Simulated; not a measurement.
# Counting the atoms in a cell of CdSe₂

CdSe₂, cubic, space group Pa3̄ (No. 205), a = 6.605 Å. The picture shows the structure after relaxing cell and atoms with PBEsol.

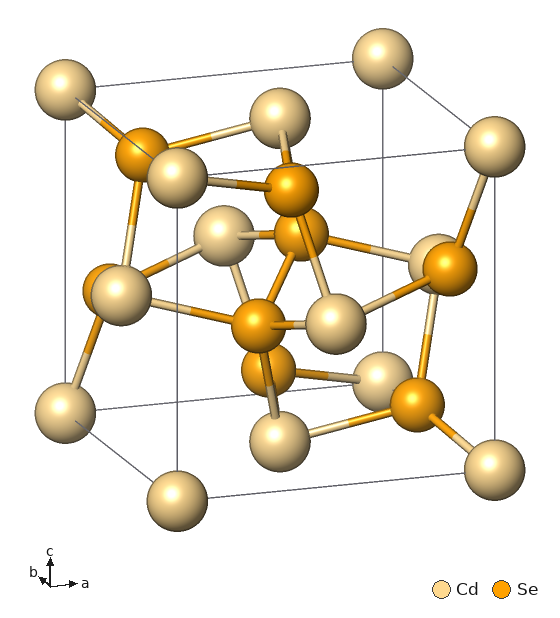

The picture shows more atoms than one cell owns: a corner is shared by eight cells, an edge by four and a face by two. That gives:

| element | place | drawn | share of each | atoms |
| --- | --- | --- | --- | --- |
| Cd | at a corner | 8 | 1/8 | 1 |
| Cd | on a face | 6 | 1/2 | 3 |
| Se | inside | 8 | 1 | 8 |

So the cell holds 4 Cd and 8 Se, which is four formula units of CdSe₂.

Its volume is 288.12 Å³ and the atoms in it weigh 1081.42 u, so the density is 1081.42 × 1.6605 / 288.12 = 6.23 g/cm³.

The structure is taken as given: this run doesn't tell whether it is the form that the compound takes at room conditions.

Run time: 61 s on 4 threads of Arm Neoverse N1, shared host (cell relaxation, PBEsol, CdSe2, 12 atoms, k-mesh 4×4×4, cutoff 420 eV).
